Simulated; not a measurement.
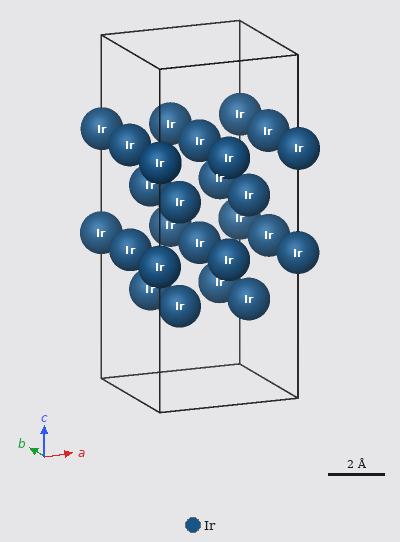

The structure (spheres-only view of the cell of the calculation, with the vacuum cut short, seen slightly off an axis). An atom can appear more than once, as a periodic image.

## Run report: Ir, single-point calculation (part 1 of 2)

System: Ir (slab, 16 atoms in the cell).
Method: DFT PBE, scalar-relativistic, plane waves, PAW, no spin polarisation.

The structure derives from an entry of the Crystallography Open Database. It belongs to a series of runs on one base structure; here: the slab alone at its places under the adsorbate. Figures and captions count atoms from 1; the log counts them from 0 in places.

### Log
```
Warning: the atoms were moved onto the symmetric positions of the space group found under crystal.symmetry.tolerance 1.0e-5 (fractional; no operation is sought that the atoms, as they stand in a round, miss by more than twice it, and no atom is moved by as much as it), and the run uses the moved positions. Before a round's move an operation carried an atom to 3.62e-5 Å from where it should land, the largest such distance. Atom 14 (counting from 0) moved farthest, by 1.93e-5 Å; the longest move in fractions of the cell, of whichever atom, is 0.35 of the tolerance, in 1 round. To run the atoms as typed, lower crystal.symmetry.tolerance until the operations that they miss are no longer found, or set crystal.symmetry.detect: false (a key that needs symmetry detection or time reversal refuses this as the deck is read). The positions used, in the order of the run's atom list: position: [0.25, 0.24999999999999994, 0.343261212]; position: [0.25, 0.75, 0.343261212]; position: [0.75, 0.24999999999999994, 0.343261212]; position: [0.75, 0.75, 0.343261212]; position: [0.0, -3.8163916471489756e-17, 0.4164788239]; position: [0.0, 0.5, 0.4164788239]; position: [0.5, -3.8163916471489756e-17, 0.4164788239]; position: [0.5, 0.5, 0.4164788239]; position: [0.2499036598, 0.24999999999999994, 0.4912925934]; position: [0.2495323312, 0.75, 0.4912137536]; position: [0.7494989895, 0.24999999999999994, 0.4913056079]; position: [0.7520362392, 0.75, 0.4912450314]; position: [0.00015407384999999998, -0.011380596050000052, 0.5651881642500001]; position: [0.00015407384999999998, 0.51138059605, 0.5651881642500001]; position: [0.49998528275, -0.0005556021500000102, 0.5615270648499999]; position: [0.49998528275, 0.50055560215, 0.5615270648499999];
Engine: dft, x86_64-unknown-linux-gnu
Pseudopotentials: kind: paw
Pseudopotential: Ir, paw, valence charge 17, recommended cutoff 420 eV (normal), Ir.paw
Functional definition: PBE
  parameter kappa = 0.804
  parameter beta = 0.06672455060314922
  exchange = pbe_x(kappa = kappa, mu = beta*pi^2/3)
  correlation = pbe_c(beta = beta)
Crystal: 16 atoms, lattice volume = 772.991 Å³
Basis set: ecut = 600 eV, 25853 PW (Γ), exchange–correlation on 90×90×432 points (8 copies of the dense FFT grid, shifted against one another)
Bands: 164, of which v1, the nominal top of the filled ones, is band 136 counted from 1 (135 counted from 0)
Symmetry: 2 space group operations
Space group: Pm (ITA 6), of the structure as read, at distance tolerance 9.2e-5 Å
k-points: 9 of 25 (time reversal used)
Non-local potential: Ir, projectors of the file, l = 0: 3, l = 1: 2, l = 2: 2, l = 3: 1
PAW form: soft (Blöchl's): semilocal exchange-correlation on the pseudo side does not see the compensation charge
PAW one-centre angular grid: Ir, 590 points (default); XC on 64 Gauss nodes
Initial density: superposition of atomic densities (neutral atoms: chi_scale 0, normalization atom), corrected by the library's trained network
Initial wavefunctions: pseudopotential atomic-orbital guess
Functional: x = pbe(κ = 0.804, μ = 0.2195149727645171), c = pbe(β = 0.06672455060314922)
SCF iter   1: F=—  HF=-190954.112227 eV  |F-HF|=—  |Δ(HF+E_count)|=         —  Δρ=5.90e-3  dr2=1.70e0  ethr=1.77e-3  p=0.003 e·Å  D=7.90e-4 V/Å  ΔV_dip=-0.02 eV  dr2_dipole=5.03e-3  V_vac-E_F(+/−)=5.18/5.20 eV  ⟨swp⟩=8.3  Hψ=6533  notcnv=0  defer=10
efield: sawtooth ramp at fractional position 0.9342 (placed from the atoms, in the widest stretch of the axis that holds none; the zero of the levels goes with the place), width 0.0400; the density the first Hamiltonian is built on has a dipole p = 0.003 e·Å; the dipole correction subtracts the counter field D = 7.90e-4 V/Å, which shifts the + side's vacuum level by -0.02 eV against the − side's; the planar-averaged density in the ramp window peaks in size at 7.3e-6 e/Å³
preconditioner: auto → LDOS  [metal: Δε(μ)=0.014 eV  Ē_g=5.881 eV  σ=0.100 eV  W_gap=0.08  n_scr=138 (ndim 8)  ℏωp=16.0 eV  f_vac=0.637  D(μ)=30.77/eV (n_scr^D=258)  β→1.0]
SCF iter   2: F=—  HF=-190954.079925 eV  |F-HF|=—  |Δ(HF+E_count)|=   3.23e-2  Δρ=4.97e-3  dr2=3.75e-1  ethr=6.26e-4  p=0.002 e·Å  D=4.97e-4 V/Å  ΔV_dip=-0.01 eV  dr2_dipole=1.09e-3  V_vac-E_F(+/−)=5.43/5.44 eV  ⟨swp⟩=2.0  Hψ=2120  notcnv=0  defer=133
SCF iter   3: F=—  HF=-190954.051834 eV  |F-HF|=—  |Δ(HF+E_count)|=   2.81e-2  Δρ=1.36e-3  dr2=1.02e-1  ethr=1.38e-4  p=0.002 e·Å  D=5.48e-4 V/Å  ΔV_dip=-0.01 eV  dr2_dipole=1.47e-4  V_vac-E_F(+/−)=5.42/5.44 eV  ⟨swp⟩=2.0  Hψ=2067  notcnv=0  defer=133
SCF iter   4: F=—  HF=-190954.041805 eV  |F-HF|=—  |Δ(HF+E_count)|=   1.00e-2  Δρ=4.49e-4  dr2=2.03e-3  ethr=3.76e-5  p=0.002 e·Å  D=4.43e-4 V/Å  ΔV_dip=-0.01 eV  dr2_dipole=1.35e-6  V_vac-E_F(+/−)=5.51/5.53 eV  ⟨swp⟩=2.8  Hψ=1991  notcnv=0  defer=133
SCF iter   5: F=—  HF=-190954.041560 eV  |F-HF|=—  |Δ(HF+E_count)|=   2.45e-4  Δρ=1.76e-4  dr2=6.34e-4  ethr=7.48e-7  p=0.002 e·Å  D=4.48e-4 V/Å  ΔV_dip=-0.01 eV  dr2_dipole=1.07e-8  V_vac-E_F(+/−)=5.53/5.54 eV  ⟨swp⟩=3.0  Hψ=2629  notcnv=0  defer=133
SCF iter   6: F=—  HF=-190954.041564 eV  |F-HF|=—  |Δ(HF+E_count)|=   3.83e-6  Δρ=6.73e-5  dr2=1.02e-4  ethr=2.33e-7  p=0.002 e·Å  D=4.41e-4 V/Å  ΔV_dip=-0.01 eV  dr2_dipole=2.46e-7  V_vac-E_F(+/−)=5.55/5.56 eV  ⟨swp⟩=2.0  Hψ=1971  notcnv=0  defer=133
SCF iter   7: F=—  HF=-190954.041579 eV  |F-HF|=—  |Δ(HF+E_count)|=   1.53e-5  Δρ=2.30e-5  dr2=1.45e-5  ethr=3.76e-8  p=0.002 e·Å  D=4.41e-4 V/Å  ΔV_dip=-0.01 eV  dr2_dipole=1.86e-7  V_vac-E_F(+/−)=5.56/5.57 eV  ⟨swp⟩=2.7  Hψ=1971  notcnv=0  defer=133
SCF iter   8: F=—  HF=-190954.041785 eV  |F-HF|=—  |Δ(HF+E_count)|=   2.06e-4  Δρ=1.09e-5  dr2=1.70e-6  ethr=5.31e-9  p=0.002 e·Å  D=4.44e-4 V/Å  ΔV_dip=-0.01 eV  dr2_dipole=8.54e-9  V_vac-E_F(+/−)=5.56/5.57 eV  ⟨swp⟩=2.0  Hψ=2119  notcnv=0  defer=98
SCF iter   9: F=—  HF=-190954.041784 eV  |F-HF|=—  |Δ(HF+E_count)|=   1.10e-7  Δρ=3.56e-6  dr2=1.01e-7  ethr=3.68e-11  p=0.002 e·Å  D=4.45e-4 V/Å  ΔV_dip=-0.01 eV  dr2_dipole=1.05e-9  V_vac-E_F(+/−)=5.56/5.57 eV  ⟨swp⟩=29.8  Hψ=9102  notcnv=0
SCF iter  10: F=-190954.041785 eV  HF=-190954.041785 eV  |F-HF|=2.71e-8  |Δ(HF+E_count)|=   9.54e-8  Δρ=1.25e-6  dr2=1.83e-8  ethr=3.68e-11  p=0.002 e·Å  D=4.46e-4 V/Å  ΔV_dip=-0.01 eV  dr2_dipole=2.95e-10  V_vac-E_F(+/−)=5.56/5.57 eV  ⟨swp⟩=7.3  Hψ=4937  notcnv=0
SCF 1 converged in 10 iterations: F = -190954.041785 eV  dr2 = 1.83e-8
  greatest PAW one-centre occupation: 1.000 electrons in one spin orbital (limit 2), on the Ir atom at site 9 (counted from 0), in its partial waves of l = 0
```

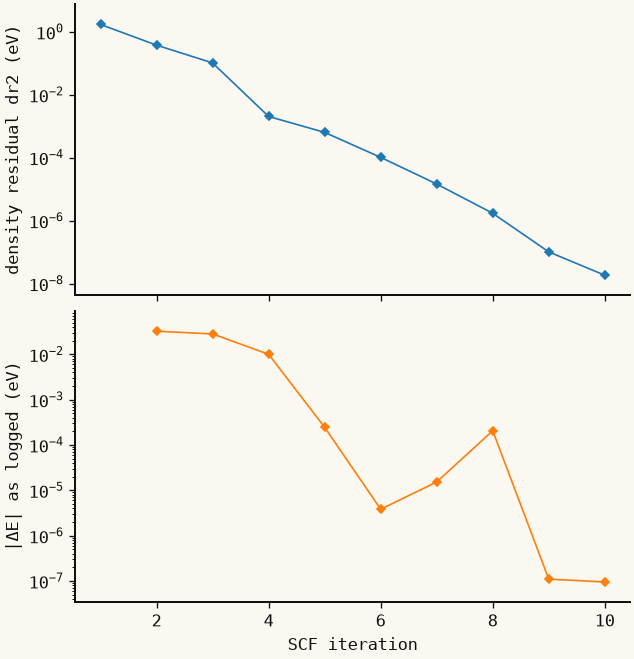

Convergence of the self-consistent field: density residual dr2 and size of the energy change against the SCF iteration. The residual falls at every step.

```
SCF converged after 10 iterations
Free energy (F): -190954.041785 eV
Harris-Foulkes:  -190954.041785 eV  (|F-HF|=2.71e-8)
Internal energy: -190953.891875 eV  (E = F + TS)
E sigma→0 (E₀):  -190953.966830 eV
Entropy (-TS):   -0.149910 eV (-9.369 meV/atom)
Fermi energy:    3.570331 eV
Dipole field:    D = 0.000434 V/Å  (p = 0.001856 e·Å, saw-weighted, corrected)
Work function:   Φ+ = 5.5619 eV   Φ− = 5.5733 eV
Levels:          The Fermi level and band energies are counted from a zero that moves with the ramp; work functions are not
--- Per-component energies (eV) ---
  E_band       = -7214.896673
  E_kinetic    = 9941.237027
  E_local      = -519030.877060  (includes V_loc(G=0)·N_el)
  E_nonlocal   = 1170.005389
  E_hartree    = 254595.957432
  E_xc         = -4268.748398
  E_vxc        = -4775.625881  (∫ρ·V_xc dr)
  E_paw        = -147575.229754  (= ΣΔE_a)
  E_vpaw       = -3711.521555  (= ΣTr[D̂ρ^β])
  E_aug_tail   = -0.000297  (compensation charges beyond the density's cutoff)
  E_efield     = 0.000000  (sawtooth field / dipole correction)
  E_vefield    = 0.001966  (∫n·V_field dr)
  E_ewald      = 214213.763786
  E_smearing   = -0.149910  (= −TS)
  E_closure    = -0.000000  (closes the sum)
  Σ components = -190954.041785   (vs F -190954.041785, Δ=0.00e0)
--- Forces (eV/Å), atoms counted from 1 ---
  atom   1  Ir     0.06022877     0.00000000     0.53926105
  atom   2  Ir    -0.01183058     0.00000000     0.58190805
  atom   3  Ir    -0.05234781     0.00000000     0.53690705
  atom   4  Ir     0.00538728     0.00000000     0.58107740
  atom   5  Ir     0.00450343    -0.00392002    -0.61874927
  atom   6  Ir     0.00450343     0.00392002    -0.61874927
  atom   7  Ir     0.00557070    -0.03571687    -0.49667486
  atom   8  Ir     0.00557070     0.03571687    -0.49667486
  atom   9  Ir    -0.25566038     0.00000000     0.37297088
  atom  10  Ir    -0.03175404     0.00000000     0.05037508
  atom  11  Ir     0.28564773     0.00000000     0.37030683
  atom  12  Ir    -0.03772558     0.00000000     0.05370163
  atom  13  Ir    -0.00029780     0.71400406    -0.69481750
  atom  14  Ir    -0.00029780    -0.71400406    -0.69481750
  atom  15  Ir     0.00925098    -0.00787432     0.26698813
  atom  16  Ir     0.00925098     0.00787432     0.26698813
  max |Σ_I F_I| component: 9.70e-7 eV/Å
--- Band table (eV; the first three rows and the last of 9) ---
  k-point 0: bands = ["-89.2361", "-89.2095", "-89.1836", "-89.1652", "-89.1545", "-89.1526", "-89.1398", "-89.1190", "-88.4870", "-88.4656", "-88.4232", "-88.4200", "-88.4019", "-88.4018", "-88.3939", "-88.3801", "-46.3942", "-46.3817", "-46.3525", "-46.3480", "-46.3401", "-46.3344", "-46.2953", "-46.1406", "-46.1397", "-46.0681", "-46.0526", "-46.0243", "-46.0164", "-46.0143", "-45.9849", "-45.9669", "-45.9284", "-45.9236", "-45.8370", "-45.8347", "-45.7956", "-45.7864", "-45.7816", "-45.7782",
      "-45.5551", "-45.5298", "-45.5253", "-45.5161", "-45.4936", "-45.4932", "-45.4799", "-45.4795", "-45.2371", "-45.2220", "-45.1916", "-45.1836", "-45.1744", "-45.1595", "-45.1577", "-45.1573", "-45.1564", "-45.1414", "-45.1309", "-45.1213", "-45.1207", "-45.0975", "-45.0945", "-45.0939", "-6.5506", "-4.6862", "-3.7942", "-3.7790", "-3.7519", "-3.7508", "-3.5754", "-3.5747", "-3.5212", "-3.1935", "-3.1001", "-2.9783", "-2.9749", "-2.3426", "-2.3039", "-2.2746",
      "-2.2689", "-2.1878", "-2.1157", "-2.0396", "-1.3796", "-1.3735", "-0.9227", "-0.5642", "-0.5599", "-0.5420", "-0.5385", "-0.3068", "-0.1583", "-0.1410", "-0.1237", "-0.1118", "0.2175", "0.2370", "0.2582", "0.2778", "0.3826", "0.3946", "0.5385", "0.5613", "0.5825", "0.5954", "1.0048", "1.0236", "1.2512", "1.4065", "1.4364", "1.4725", "1.4841", "1.5095", "1.7007", "1.7231", "2.2380", "2.8016", "2.8094", "2.8317",
      "2.9100", "2.9128", "2.9347", "2.9463", "3.4033", "3.4315", "3.4404", "3.4743", "3.5124", "3.5424", "3.5470", "3.6846", "3.7191", "3.7239", "4.1220", "4.1246", "4.3429", "4.3800", "4.3819", "4.3894", "4.4418", "4.6715", "4.7759", "4.7937", "5.0267", "5.0673", "5.0722", "5.0762", "5.1498", "5.2040", "5.2815", "5.8352", "5.8913", "6.3833", "6.3855", "6.4169", "6.4227", "7.1121", "7.1224", "8.6336",
      "8.6474", "8.6748", "8.6748", "8.9773"]
```

Time and hardware: a run of the PBE single point behind this (16 atoms in its input) took 75 s (wall time) on 4 threads of Intel Xeon Platinum 8259CL (Skylake/Cascade Lake), with a peak memory of 4.1 GiB. Launch command: `dft run input.yaml --threads 4 --pin off --max-ram 8847MiB --backend cpu --events-out ev --progress --plain --runs-dir out`. The host was shared, and the program was a development build.
